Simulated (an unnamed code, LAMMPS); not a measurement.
# Structural relaxation of aqueous Cs+ and SO4 2-, 1.7 mol of salt per kg of water, from a frame at 360 K (106 atoms)

Wanted: the relaxed structure of aqueous Cs+ and SO4 2-, 1.7 mol of salt per kg of water, from a frame at 360 K (106 atoms) and its electronic structure.

Calculated with the unnamed code; Kohn-Sham DFT, PBE+D3(BJ), PAW (set soft_2), plane waves.

### 1. Starting point

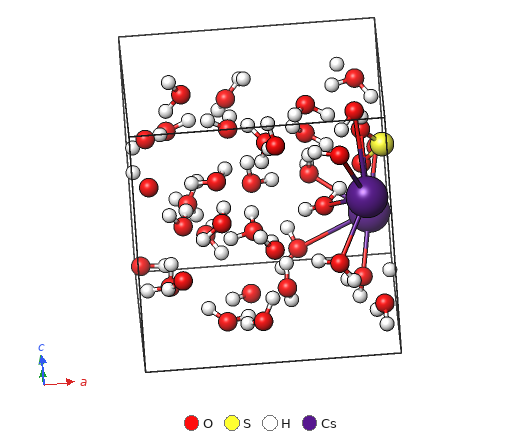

The cell as given, slightly off an axis (oxygen red, sulfur yellow, hydrogen white, caesium purple). Bonds to atoms that aren't drawn are left out.

The cell holds 106 atoms: 37 O, 1 S, 66 H and 2 Cs. Cell: a = 10.287 Å, b = 10.287 Å, c = 10.287 Å, α = 90.0°, β = 90.0°, γ = 90.0°. 33 H2O, 2 Cs+, 1 SO4 2- placed at random, at 1.46 g/cm³; overlaps pushed apart, then 10 ps at 420 K with Joung-Cheatham ions (J. Phys. Chem. B 112, 9020 (2008)); MMFF94 bonds, angles, torsions, charges and radii (Halgren, J. Comput. Chem. 17, 490 (1996)) in harmonic and 12-6 forms; SPC/E water (Berendsen, Grigera and Straatsma, J. Phys. Chem. 91, 6269 (1987)). Snapshot after 20 ps at 360 K and fixed volume.

Limits known from the start: The network of contacts between molecules at the start is that of the classical potential that made the cell. The concentration wasn't checked against solubility and may exceed it. The density was typed from a rule of thumb and may lie off the real one at this temperature. The Brillouin zone is sampled at Γ only, in a cell whose shortest periodic width is 10 Å. No spin–orbit coupling is included, so levels derived from the heavy atoms are approximate.

### 2. Making the structure

A classical potential makes the cell.

This step: classical MD, Joung-Cheatham ions (J. Phys. Chem. B 112, 9020 (2008)); MMFF94 bonds, angles, torsions, charges and radii (Halgren, J. Comput. Chem. 17, 490 (1996)) in harmonic and 12-6 forms; SPC/E water (Berendsen, Grigera and Straatsma, J. Phys. Chem. 91, 6269 (1987)) (LAMMPS 22 Jul 2025 - Update 4).

in.lmp reads:

```
# aqueous Cs+ and SO4 2-, 1.7 mol of salt per kg of water
units real
atom_style full
boundary p p p
bond_style harmonic
angle_style harmonic
dihedral_style opls
improper_style harmonic
special_bonds lj 0 0 0.5 coul 0 0 0.75
read_data data.lmp
neigh_modify delay 0 every 1 check yes one 4000
comm_modify cutoff 12.0
timestep 0.5
thermo_style custom step time temp pe press density
thermo_modify norm yes
# push overlapping molecules apart
pair_style soft 2.6
pair_coeff * * 0.0
variable a equal ramp(1,60)
fix ad all adapt 1 pair soft a * * v_a
velocity all create 420 35861 mom yes dist gaussian
fix lim all nve/limit 0.03
fix lan all langevin 420 420 50 35862 zero yes
thermo 1000
run 3000 post no
unfix ad
pair_style lj/cut/coul/long 9.0
pair_modify mix arithmetic tail yes
pair_coeff 1 1 0.0763 3.0960   # O
pair_coeff 2 2 0.2681 3.4180   # S
pair_coeff 3 3 0.1553 3.1660   # O
pair_coeff 4 4 0.0000 1.0000   # H
pair_coeff 5 5 0.0899 3.6010   # Cs
kspace_style pppm 1.0e-4
# [... 18 lines left out ...]
compute msd all msd com yes
thermo 5000
fix md all nvt temp 360 360 100
run 20000 post no
print "== T360: mean square displacement over the hold $(c_msd[4]:%.2f) A^2"
unfix md
uncompute msd
write_dump all custom T360.dump id type xs ys zs modify sort id
```

Command:

```sh
> lmp -in in.lmp -log none -nocite
```

Numbers of over 12 decimals in the logs are rounded to 6 here.

The log of the run:

```text
LAMMPS (22 Jul 2025 - Update 4)
Reading data file ...
  orthogonal box = (0 0 0) to (10.2866 10.2866 10.2866)
  106 atoms
  orthogonal box = (0 0 0) to (10.2866 10.2866 10.2866)
  70 bonds
  39 angles
   Step          Time           Temp          PotEng         Press         Density
         0   0              420            0.48359796     4324.6446      1.4590018
      1000   500            376.7461       1.375503       34279.036      1.4590018
      2000   1000           440.99747      1.1520764      21202.031      1.4590018
      3000   1500           379.83786      1.171218       49368.913      1.4590018
PPPM initialization ...
  G vector (1/distance) = 0.32060065
  grid = 8 8 8
  estimated relative force accuracy = 2.9155703e-05
   Step          Time           Temp          PotEng         Press         Density
      3000   1500           379.83786      0.28824354     55940.453      1.4590018
[... 13 lines left out ...]
      2000   1000           345.21685     -6.74553       -11109.296      1.4590018
   Step          Time           Temp          PotEng         Press         Density
      2000   1000           503.44124     -7.3624056      6103.2188      1.4590018
[... 5 lines left out ...]
   Step          Time           Temp          PotEng         Press         Density
[... 4 lines left out ...]
   Step          Time           Temp          PotEng         Press         Density
[... 2 lines left out ...]
     25000   24000          375.75847     -7.2841814     -3111.231       1.4590018
     30000   29000          383.69756     -7.2527063     -686.27045      1.4590018
     35000   34000          364.49761     -7.1523328     -1378.5513      1.4590018
     37000   36000          295.6104      -7.2539332      6124.5788      1.4590018
== T360: mean square displacement over the hold 37.14 A^2
```

The input also reads data.lmp (atoms, bonds and types; not printed here).

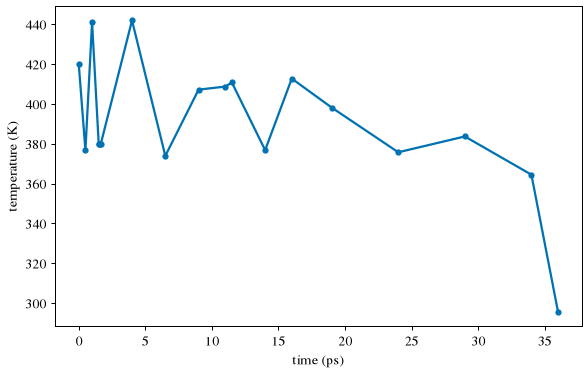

Temperature, plotted against time.

### 3. Single point at the start

A single point comes first, to see the forces before anything moves.

input.yaml reads:

```yaml
crystal:
  lattice:
    - [10.2866, 0.0, 0.0]
    - [0.0, 10.2866, 0.0]
    - [0.0, 0.0, 10.2866]
  atoms:
    - { symbol: O, position: [0.06817, 0.40495, 0.6072] }
    - { symbol: S, position: [0.98834, 0.50011, 0.67582] }
    - { symbol: O, position: [0.90371, 0.55477, 0.57896] }
    - { symbol: O, position: [0.06999, 0.5964, 0.73018] }
    - { symbol: O, position: [0.9081, 0.4383, 0.77222] }
    - { symbol: O, position: [0.58003, 0.41115, 0.13697] }
    - { symbol: H, position: [0.58331, 0.46363, 0.21873] }
    - { symbol: H, position: [0.59364, 0.46952, 0.06043] }
    - { symbol: O, position: [0.1259, 0.47562, 0.15032] }
    - { symbol: H, position: [0.03702, 0.50765, 0.1274] }
    - { symbol: H, position: [0.1349, 0.47144, 0.24702] }
    - { symbol: O, position: [0.70083, 0.47664, 0.87713] }
    - { symbol: H, position: [0.78499, 0.47114, 0.82879] }
    - { symbol: H, position: [0.65605, 0.39041, 0.87417] }
    - { symbol: O, position: [0.69415, 0.65252, 0.68225] }
    - { symbol: H, position: [0.64688, 0.59016, 0.73992] }
    - { symbol: H, position: [0.77288, 0.60912, 0.64524] }
    - { symbol: O, position: [0.17168, 0.04193, 0.3563] }
    - { symbol: H, position: [0.11294, 0.09743, 0.30227] }
    - { symbol: H, position: [0.17781, 0.95328, 0.31687] }
    - { symbol: O, position: [0.33233, 0.36917, 0.62606] }
    - { symbol: H, position: [0.23535, 0.3754, 0.62353] }
    - { symbol: H, position: [0.37014, 0.4577, 0.63959] }
    - { symbol: O, position: [0.4725, 0.67854, 0.47694] }
    - { symbol: H, position: [0.46128, 0.66198, 0.57207] }
    - { symbol: H, position: [0.55256, 0.73176, 0.46253] }
    - { symbol: O, position: [0.02039, 0.81371, 0.10332] }
    - { symbol: H, position: [0.98749, 0.75268, 0.03518] }
    - { symbol: H, position: [0.11661, 0.82391, 0.09396] }
    - { symbol: O, position: [0.90277, 0.73299, 0.86432] }
    - { symbol: H, position: [0.96057, 0.68481, 0.80278] }
    - { symbol: H, position: [0.81228, 0.69803, 0.85789] }
    - { symbol: O, position: [0.3938, 0.63139, 0.73335] }
    - { symbol: H, position: [0.31773, 0.60277, 0.78669] }
    - { symbol: H, position: [0.40577, 0.72739, 0.74287] }
    - { symbol: O, position: [0.15585, 0.80148, 0.67037] }
    - { symbol: H, position: [0.24608, 0.81979, 0.70159] }
    - { symbol: H, position: [0.1301, 0.7115, 0.69664] }
    - { symbol: O, position: [0.47362, 0.06957, 0.14831] }
    - { symbol: H, position: [0.51638, 0.10128, 0.22966] }
    - { symbol: H, position: [0.41228, 0.13742, 0.11539] }
    - { symbol: O, position: [0.74542, 0.38836, 0.48133] }
    - { symbol: H, position: [0.67169, 0.4428, 0.44891] }
    - { symbol: H, position: [0.8103, 0.44512, 0.52626] }
    - { symbol: O, position: [0.70008, 0.77858, 0.45601] }
    - { symbol: H, position: [0.69504, 0.87566, 0.45523] }
    - { symbol: H, position: [0.7036, 0.74705, 0.5479] }
    - { symbol: O, position: [0.56761, 0.03999, 0.89808] }
    - { symbol: H, position: [0.5438, 0.04509, 0.99219] }
    - { symbol: H, position: [0.54176, 0.12247, 0.8536] }
    - { symbol: O, position: [0.339, 0.10184, 0.56098] }
    - { symbol: H, position: [0.35147, 0.19487, 0.5863] }
    - { symbol: H, position: [0.2619, 0.0943, 0.50225] }
    - { symbol: O, position: [0.9511, 0.11988, 0.16438] }
    - { symbol: H, position: [0.95284, 0.0385, 0.11123] }
    - { symbol: H, position: [0.9204, 0.19389, 0.10934] }
    - { symbol: O, position: [0.397, 0.90627, 0.74442] }
    - { symbol: H, position: [0.45635, 0.95496, 0.80407] }
    - { symbol: H, position: [0.36603, 0.96565, 0.67395] }
    - { symbol: O, position: [0.33695, 0.29026, 0.06417] }
    - { symbol: H, position: [0.4196, 0.34116, 0.05893] }
    - { symbol: H, position: [0.26699, 0.3459, 0.10238] }
    - { symbol: O, position: [0.96948, 0.89011, 0.50128] }
    - { symbol: H, position: [0.02224, 0.87268, 0.58105] }
    - { symbol: H, position: [0.018, 0.95091, 0.44298] }
    - { symbol: O, position: [0.87834, 0.50908, 0.11938] }
    - { symbol: H, position: [0.81814, 0.43674, 0.14375] }
    - { symbol: H, position: [0.86213, 0.53503, 0.02711] }
    - { symbol: O, position: [0.19185, 0.46994, 0.40388] }
    - { symbol: H, position: [0.20861, 0.56214, 0.42974] }
    - { symbol: H, position: [0.14058, 0.42556, 0.47353] }
    - { symbol: O, position: [0.8862, 0.23825, 0.93602] }
    - { symbol: H, position: [0.91216, 0.31104, 0.87703] }
    - { symbol: H, position: [0.83069, 0.17517, 0.88714] }
    - { symbol: O, position: [0.21836, 0.71923, 0.39021] }
    - { symbol: H, position: [0.25064, 0.77642, 0.31853] }
    - { symbol: H, position: [0.26095, 0.74482, 0.47376] }
    - { symbol: O, position: [0.44112, 0.67858, 0.01064] }
    [... 22 atom lines left out ...]
    - { symbol: H, position: [0.37362, 0.41137, 0.36246] }
    - { symbol: O, position: [0.53383, 0.28282, 0.81272] }
    - { symbol: H, position: [0.51315, 0.30862, 0.72131] }
    - { symbol: H, position: [0.46922, 0.32309, 0.87317] }
    - { symbol: Cs, position: [0.91153, 0.1818, 0.59292] }
    - { symbol: Cs, position: [0.92208, 0.67685, 0.31999] }
kpoints:
  mp_grid: { grid: [1, 1, 1] }
hamiltonian:
  xc: pbe
  dispersion: d3bj
scf:
  occupations: { method: fixed }
output:
  forces: true
  stress: true
  populations: true
  dos:
    method: { smearing: { sigma: 0.08 } }
    de: 0.1
    projected: { site_lists: { Cs: [Cs], H: [H], O: [O], S: [S] } }
  eigenvalues: true
```

Command:

```sh
> dft run input.yaml --threads 4 --pin off --max-ram 8192MiB --backend cpu --events-out ev --progress --plain --runs-dir out
```

The log of the run:

```text
Engine: dft, x86_64-unknown-linux-gnu
Pseudopotentials: kind: paw
Pseudopotential: O, paw, valence charge 6, recommended cutoff 420 eV (normal), O.paw
Pseudopotential: S, paw, valence charge 6, recommended cutoff 420 eV (normal), S.paw
Pseudopotential: H, paw, valence charge 1, recommended cutoff 420 eV (normal), H.paw
Pseudopotential: Cs, paw, valence charge 9, recommended cutoff 420 eV (normal), Cs.paw
Functional definition: PBE
  parameter kappa = 0.804
  parameter beta = 0.066725
  exchange = pbe_x(kappa = kappa, mu = beta*pi^2/3)
  correlation = pbe_c(beta = beta)
Crystal: 106 atoms, lattice volume = 1088.468 Å³
Basis set: ecut = 420 eV, 21247 PW (Γ), exchange–correlation on 144×144×144 points (8 copies of the dense FFT grid, shifted against one another)
Bands: 262, of which v1, the nominal top of the filled ones, is band 156 counted from 1 (155 counted from 0)
Symmetry: 1 space group operations
Space group: P1 (ITA 1), of the structure as read, at distance tolerance 1.0e-4 Å
k-points: 1
Non-local potential: O, projectors of the file, l = 0: 2, l = 1: 2, l = 2: 1
Non-local potential: S, projectors of the file, l = 0: 2, l = 1: 2, l = 2: 2
Non-local potential: H, projectors of the file, l = 0: 2, l = 1: 1
Non-local potential: Cs, projectors of the file, l = 0: 3, l = 1: 2, l = 2: 2, l = 3: 2
PAW form: soft (Blöchl's): semilocal exchange-correlation on the pseudo side does not see the compensation charge
PAW one-centre angular grid: O, 110 points (default); XC on 64 Gauss nodes
PAW one-centre angular grid: S, 110 points (default); XC on 64 Gauss nodes
PAW one-centre angular grid: H, 110 points (default); XC on 64 Gauss nodes
PAW one-centre angular grid: Cs, 194 points (default); XC on 64 Gauss nodes
Initial density: superposition of atomic densities (neutral atoms: chi_scale 0, normalization atom), corrected by the library's trained network
Initial wavefunctions: pseudopotential atomic-orbital guess
Functional: x = pbe(κ = 0.804, μ = 0.219515), c = pbe(β = 0.066725)
SCF iter   1: F=—  HF=-34303.491886 eV  |F-HF|=—  |Δ(HF+E_count)|=         —  Δρ=3.27e-3  dr2=1.24e-1  ethr=1.77e-3  ⟨swp⟩=5.0  Hψ=955  notcnv=0  defer=103
preconditioner: auto → Resta (q_TF=auto, 2.215 Å⁻¹)  ε∞=2.3  [insulator: Δε(μ)=4.312 eV  Ē_g=17.552 eV  n_scr=202 (ndim 8)  ℏωp=19.8 eV  f_vac=0.254  ε∞_Penn≈2.3]
SCF iter   2: F=—  HF=-34303.423594 eV  |F-HF|=—  |Δ(HF+E_count)|=   6.83e-2  Δρ=1.60e-3  dr2=2.46e-2  ethr=3.96e-5  ⟨swp⟩=2.0  Hψ=459  notcnv=0  defer=104
SCF iter   3: F=—  HF=-34303.412758 eV  |F-HF|=—  |Δ(HF+E_count)|=   1.08e-2  Δρ=6.27e-4  dr2=5.91e-3  ethr=7.90e-6  ⟨swp⟩=2.0  Hψ=321  notcnv=0  defer=104
SCF iter   4: F=—  HF=-34303.411412 eV  |F-HF|=—  |Δ(HF+E_count)|=   1.35e-3  Δρ=1.72e-4  dr2=4.16e-4  ethr=1.90e-6  ⟨swp⟩=2.0  Hψ=317  notcnv=0  defer=104
SCF iter   5: F=—  HF=-34303.411477 eV  |F-HF|=—  |Δ(HF+E_count)|=   6.59e-5  Δρ=9.15e-5  dr2=8.05e-5  ethr=1.33e-7  ⟨swp⟩=2.0  Hψ=321  notcnv=0  defer=104
SCF iter   6: F=—  HF=-34303.412630 eV  |F-HF|=—  |Δ(HF+E_count)|=   1.15e-3  Δρ=4.29e-5  dr2=1.67e-5  ethr=2.58e-8  ⟨swp⟩=2.0  Hψ=415  notcnv=0  defer=100
SCF iter   7: F=—  HF=-34303.412627 eV  |F-HF|=—  |Δ(HF+E_count)|=   3.46e-6  Δρ=9.49e-6  dr2=1.09e-6  ethr=5.35e-9  ⟨swp⟩=3.0  Hψ=320  notcnv=0  defer=101
SCF iter   8: F=—  HF=-34303.412627 eV  |F-HF|=—  |Δ(HF+E_count)|=   7.15e-8  Δρ=5.31e-6  dr2=2.72e-7  ethr=3.49e-10  ⟨swp⟩=2.0  Hψ=319  notcnv=0  defer=102
SCF iter   9: F=-34303.412627 eV  HF=-34303.412627 eV  |F-HF|=3.28e-8  |Δ(HF+E_count)|=   9.10e-8  Δρ=1.60e-6  dr2=2.78e-8  ethr=3.21e-11  ⟨swp⟩=18.0  Hψ=1968  notcnv=0
SCF 1 converged in 9 iterations: F = -34303.412627 eV  dr2 = 2.78e-8
  greatest PAW one-centre occupation: 0.926 electrons in one spin orbital (limit 2), on the Cs atom at site 105 (counted from 0), in its partial waves of l = 0
SCF converged after 9 iterations
Free energy (F): -34303.412627 eV
Harris-Foulkes:  -34303.412627 eV  (|F-HF|=3.28e-8)
Internal energy: -34303.412627 eV  (E = F + TS)
E sigma→0 (E₀):  -34303.412627 eV
Fermi energy:    -1.323485 eV
--- Per-component energies (eV) ---
  E_band       = -2742.951849
  E_kinetic    = 7808.582753
  E_local      = -25480.706021  (includes V_loc(G=0)·N_el)
  E_nonlocal   = 1979.519952
  E_hartree    = 9475.243017
  E_xc         = -3749.152226
  E_vxc        = -4562.756918  (∫ρ·V_xc dr)
  E_paw        = -16640.518169  (= ΣΔE_a)
  E_vpaw       = -1438.086586  (= ΣTr[D̂ρ^β])
  E_aug_tail   = 0.016266  (compensation charges beyond the density's cutoff)
  E_ewald      = -7691.732641
  E_disp       = -4.665558  (pairwise vdW)
  E_smearing   = -0.000000  (= −TS)
  E_closure    = 0.000000  (closes the sum)
  Σ components = -34303.412627   (vs F -34303.412627, Δ=0.00e0)
--- Forces (eV/Å), atoms counted from 1 ---
  atom   1  O      1.23518071    -1.69897620     0.20098527
  atom   2  S     -0.39351711    -2.94939560    -2.63289152
  atom   3  O     -1.42589316     1.97863254    -1.68907094
  atom   4  O      1.86063250     1.91527220     2.19173418
  atom   5  O     -0.04673904    -1.28699343     1.79331704
  atom   6  O      0.44674615     0.57538241    -0.75056408
  atom   7  H     -0.64834547    -0.31888740    -1.03571300
  atom   8  H      0.27555255    -0.27030928     1.24295537
  atom   9  O      0.22125425     0.04964073    -0.34701954
  atom  10  H      0.28452812    -0.90126890     0.62502919
  atom  11  H      0.18576718     0.18280498    -0.10718057
  atom  12  O     -1.25917311     0.10757615     0.60876115
  atom  13  H     -0.69181172    -0.41480229     0.34265827
  atom  14  H      0.77674724     0.70280776    -0.35881852
[...]
atom 105  Cs    -0.32569625    -0.96657889     0.19403735
  atom 106  Cs    -0.06786744     0.32985685     0.55788925
  max |Σ_I F_I| component: 5.13e-5 eV/Å
--- Stress (GPa, compression-positive) ---
        0.972798       0.202577       0.222187
        0.202577       0.616354       0.511596
        0.222187       0.511596       0.317276
  P = ⅓ Tr σ = 0.6355 GPa (6.355 kbar)
--- Band table (eV) ---
  k-point 0: bands = ["-25.9439", "-22.1034", "-21.3227", "-21.2719", [... 246 levels ...], "11.4215", "11.4712", "11.5449", "11.5992", "11.6112", "11.6732", "11.7190", "11.7827", "11.8040", "11.9152", "11.9624", "12.0255"]
--- Löwdin populations: 106 sites ---
  site symbol       q [e]
     0      O      6.8007
     1      S      3.4113
     2      O      6.7606
[...]
105     Cs      8.1040
  spilling = 0.011398 (of n_electrons = 312.000000)
```

Elapsed: 6.1 s, on 4 threads of Intel Xeon Platinum 8488C (Sapphire Rapids), shared host; peak memory 1.3 GiB; 22 s of CPU time.

In the SCF lines HF is the Harris–Foulkes energy and dr2 the Hartree energy of the density residual, in eV; the loop may stop once dr2 is under the threshold and the program's other checks hold. Hψ counts applications of the Hamiltonian.

Read from the output:

```yaml
free_energy: -34303.4126 eV
free_energy_per_atom: -323.6171 eV/atom
scf_cycles: 9
pressure: 0.6355 GPa
r_m_s_force_component: 0.6714 eV/Å
longest_force: 3.973 eV/Å
fermi_energy: -1.323 eV
spacing_of_highest_filled_and_lowest_empty_level: 4.271 eV
spilling_of_the_projection: 0.0114
```

The r.m.s. force component of 0.67 eV/Å and the pressure of 0.64 GPa set the starting point.

Length of the force by element:

| element | coordination | atoms | mean length of the force (eV/Å) | spread | least | most |
| --- | --- | --- | --- | --- | --- | --- |
| Cs | all | 2 | 0.845 | 0.193 | 0.652 | 1.04 |
| H | all | 66 | 1.00 | 0.317 | 0.274 | 1.64 |
| O | all | 37 | 0.971 | 0.705 | 0.153 | 3.45 |
| S | all | 1 | 3.97 | 0 | 3.97 | 3.97 |

[end of part 1 of 3]

[Logs are printed without paths, hosts, clocks, repeated set-up lines and the standing remarks that a program may print on its own settings, such as how far it seeks lower states.]

[Hosts, paths, dates, database ids (printed as entryN), source tags and the programs' standing remarks are cut or masked in the printed files.]

[The MMFF94 radii named for the starting cell were scaled by 0.96; in molecules described by MMFF94, hydrogen bound to N, O or S took a small fixed 12-6 site in their place.]
